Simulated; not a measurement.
## Energy of CoO along an even scaling of the cell

System: CoO (I4/mmm, 2 atoms in the cell).
Method: Kohn-Sham DFT of a periodic cell, PBE, NC with PseudoDojo standard, spin-polarised.

The 6 runs differ only in the geometry, by an even scaling of the cell at fixed fractional positions. The structure derives from an entry of the Crystallography Open Database.

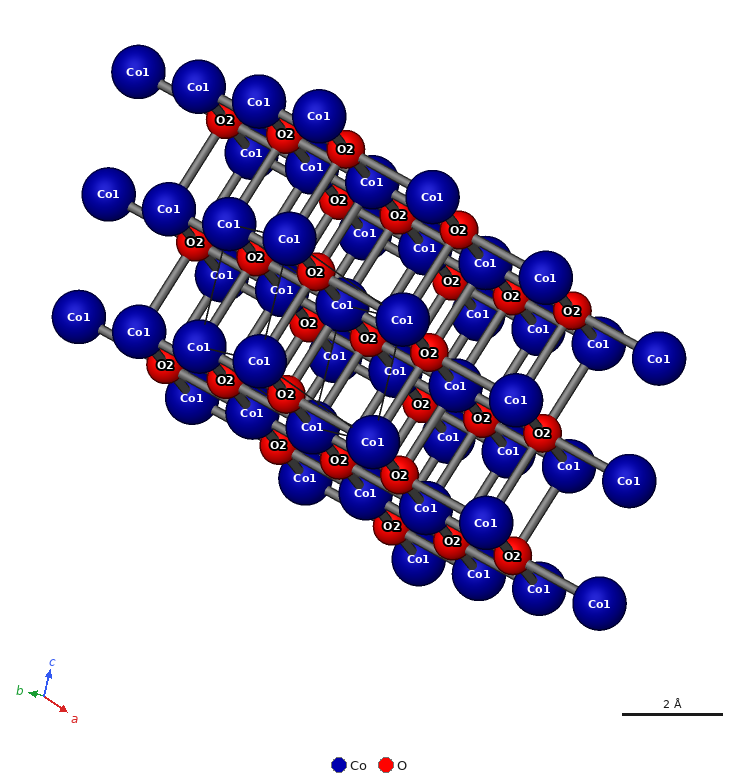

Figure 1. The structure of run 4 (ball-and-stick view of the cell of the calculation, repeated 3 × 3 × 2, seen slightly off an axis; atoms are numbered from 1 in the order of the input).

**Input of run 4**
```yaml
crystal:
  lattice:
    - [-1.5179874889, 1.5179874889, 2.1212060671]
    - [1.5179874889, -1.5179874889, 2.1212060671]
    - [1.5179874889, 1.5179874889, -2.1212060671]
  atoms:
    - { symbol: Co, position: [0.0, 0.0, 0.0], spin: 2.0 }
    - { symbol: O, position: [0.5, 0.5, 0.0] }
hamiltonian:
  xc: pbe
  pseudopotentials: { kind: nc }
magnetization:
  spin_polarized: true
kpoints:
  mp_grid: { grid: [12, 12, 12] }
scf:
  occupations: { method: fermi_dirac, width: 0.05 }
output:
  forces: true
  stress: true
  eigenvalues: true
```

Command:
```bash
dft run input.yaml --threads 2 --pin off --max-ram 5632MiB --backend cpu --events-out ev --progress --plain --runs-dir out
```

Run 2 differs from it as follows:
```diff
-    - [-1.5179874889, 1.5179874889, 2.1212060671]
-    - [1.5179874889, -1.5179874889, 2.1212060671]
-    - [1.5179874889, 1.5179874889, -2.1212060671]
+    - [-1.4876195573, 1.4876195573, 2.0787705126]
+    - [1.4876195573, -1.4876195573, 2.0787705126]
+    - [1.4876195573, 1.4876195573, -2.0787705126]
```

**Results, with one run withheld**

```csv
run,volume per atom (Å³),"free energy per atom, from the lowest run given (meV)",pressure (GPa)
1,9.009,22.52,12.63
2,9.201,?,?
3,9.584,0.00,0.32
4,9.776,1.75,−3.19
5,9.967,7.52,−6.39
6,10.159,16.93,−9.28
```

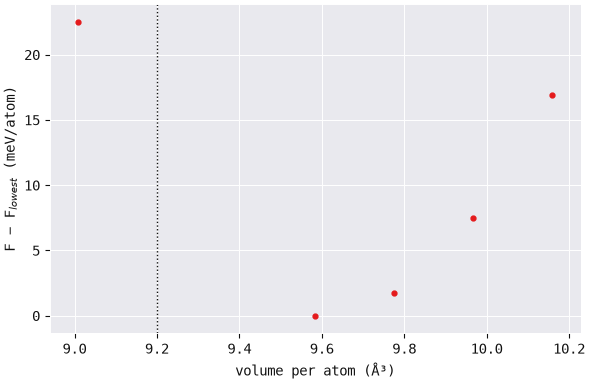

Figure 2. Free energy per atom of the runs given; the dotted line marks run 2.

Fit the runs given and predict run 2.

A cubic polynomial in V^(−2/3) (the Birch–Murnaghan form), fitted to the 5 runs given, misses them by at most 0.02 meV per atom. With x = V^(−2/3) − 0.22009 Å⁻², it reads F = 0.40469 − 652.46 x + 2.504e+05 x² − 3.1795e+05 x³ (meV per atom). At run 2 it gives 9.93 meV per atom, and the run itself gives 10.04. The slope of the fit gives a pressure −dF/dV of 8.26 GPa there, and the run prints 8.27 GPa. The fit has its minimum at 9.599 Å³ per atom, where V d²F/dV² gives 181 GPa. Cell shape and fractional positions are held, so this is the stiffness under even scaling; the relaxed bulk modulus wasn't computed.

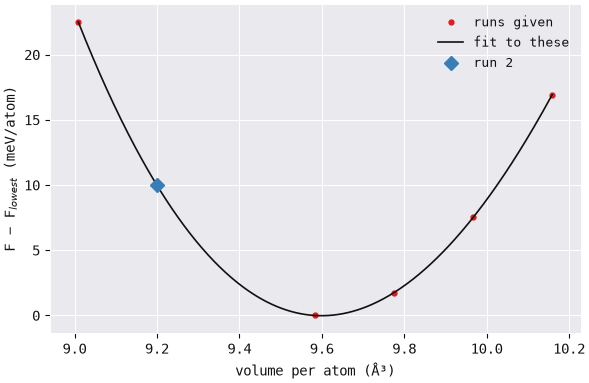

Figure 3. The fit and the withheld run.

**Output, shortened to warnings, some set-up lines, iterations and results (run 2)**
```
Basis set: ecut = 1306.14654 eV, 1965 PW (Γ), exchange–correlation on 72×72×72 points (8 copies of the dense FFT grid, shifted against one another)
Symmetry: 16 space group operations
k-points: 163 of 1728
Initial density: superposition of atomic densities (chi_scale 0.1, normalization cell, long waves kept (reshape's long-wave potential 0.00 eV rms))
[...]
SCF iter   1: F=—  HF=-4630.303953 eV  |F-HF|=—  |Δ(HF+E_count)|=         —  Δρ=3.38e-1 (↑1.53e-1 ↓3.38e-1)  dr2=3.15e1  dr2_m=2.80e0  M=0.684 μB ∫|m|=0.684 μB  β_m=0.30  …
SCF iter   2: F=—  HF=-4626.994730 eV  |F-HF|=—  |Δ(HF+E_count)|=    3.31e0  Δρ=1.01e-1 (↑7.92e-2 ↓1.01e-1)  dr2=9.05e-1  dr2_m=5.59e-1  M=1.916 μB ∫|m|=1.916 μB  β_m=1.00  …
SCF iter   3: F=—  HF=-4627.056154 eV  |F-HF|=—  |Δ(HF+E_count)|=   6.14e-2  Δρ=6.91e-2 (↑4.49e-2 ↓6.91e-2)  dr2=2.68e-1  dr2_m=2.80e-1  M=2.340 μB ∫|m|=2.342 μB  β_m=0.30  …
SCF iter   4: F=—  HF=-4627.115726 eV  |F-HF|=—  |Δ(HF+E_count)|=   5.96e-2  Δρ=4.73e-2 (↑3.28e-2 ↓4.73e-2)  dr2=9.86e-2  dr2_m=2.26e-1  M=2.649 μB ∫|m|=2.658 μB  β_m=0.52  …
SCF iter   5: F=—  HF=-4627.129056 eV  |F-HF|=—  |Δ(HF+E_count)|=   1.33e-2  Δρ=2.32e-2 (↑1.57e-2 ↓2.32e-2)  dr2=1.84e-2  dr2_m=6.10e-2  M=2.746 μB ∫|m|=2.756 μB  β_m=0.51  …
[... 5 lines ...]
SCF iter  11: F=—  HF=-4627.144381 eV  |F-HF|=—  |Δ(HF+E_count)|=   1.98e-5  Δρ=2.79e-4 (↑2.79e-4 ↓2.70e-4)  dr2=2.85e-6  dr2_m=1.09e-5  M=2.921 μB ∫|m|=2.940 μB  β_m=0.78  …
SCF iter  12: F=—  HF=-4627.144383 eV  |F-HF|=—  |Δ(HF+E_count)|=   1.83e-6  Δρ=4.09e-5 (↑3.72e-5 ↓4.09e-5)  dr2=3.00e-8  dr2_m=2.16e-7  M=2.922 μB ∫|m|=2.941 μB  β_m=0.89  …
SCF iter  13: F=—  HF=-4627.144383 eV  |F-HF|=—  |Δ(HF+E_count)|=   7.57e-8  Δρ=3.37e-5 (↑2.22e-6 ↓3.37e-5)  dr2=2.90e-8  dr2_m=5.01e-8  M=2.922 μB ∫|m|=2.941 μB  β_m=0.95  …
SCF iter  14: F=-4627.144383 eV  HF=-4627.144383 eV  |F-HF|=1.02e-8  |Δ(HF+E_count)|=   9.80e-9  Δρ=1.07e-5 (↑9.22e-6 ↓1.07e-5)  dr2=1.51e-8  dr2_m=6.78e-9  M=2.922 μB …
SCF 1 converged in 14 iterations: F = -4627.144383 eV  dr2 = 1.51e-8
SCF converged after 14 iterations
Magnetization: 2.9223 μB (12.9612 up, 10.0388 down)
Absolute magnetization: 2.9414 μB (∫|ρ↑−ρ↓|)
Spin contamination: 0.0080 ħ² per cell (⟨S²⟩ above its minimum at these occupations)
Per-site moments (μB) at R_I (Å): [(2.470908129484256, 0.8574928364474999), (0.3312261342665422, 0.8574928364474999)]
Free energy (F): -4627.144383 eV
Harris-Foulkes:  -4627.144383 eV  (|F-HF|=1.02e-8)
Internal energy: -4627.112780 eV  (E = F + TS)
E sigma→0 (E₀):  -4627.128581 eV
Entropy (-TS):   -0.031603 eV (-15.801 meV/atom)
Fermi energy:    15.162904 eV
--- Per-component energies (eV) ---
  E_band       = -280.184958
  E_kinetic    = 2176.400795
  E_local      = -3585.291033  (includes V_loc(G=0)·N_el)
  E_nonlocal   = -601.367925
  E_hartree    = 1216.923180
  E_xc         = -892.029988
  E_vxc        = -703.767408  (∫ρ·V_xc dr)
  E_ewald      = -2941.747808
  E_smearing   = -0.031603  (= −TS)
  E_closure    = 0.000000  (closes the sum)
  Σ components = -4627.144383   (vs F -4627.144383, Δ=0.00e0)
--- Forces (eV/Å), atoms counted from 1 ---
  atom   1  Co     0.00000000    -0.00000000    -0.00000000
  atom   2  O      0.00000000    -0.00000000     0.00000000
  max |Σ_I F_I| component: 8.40e-29 eV/Å
--- Stress (GPa, compression-positive) ---
        7.958451       0.000000       0.000000
        0.000000       7.958451      -0.000000
        0.000000       0.000000       8.887767
  P = ⅓ Tr σ = 8.2682 GPa (82.682 kbar)
```

Time and hardware: 6 timed runs behind this (PBE single point; inputs of 2 atoms) took 16 to 21 s of wall time each (median 18 s), on 2 threads of Intel Xeon at 2.7 GHz. The hosts were shared, and the program was a development build.
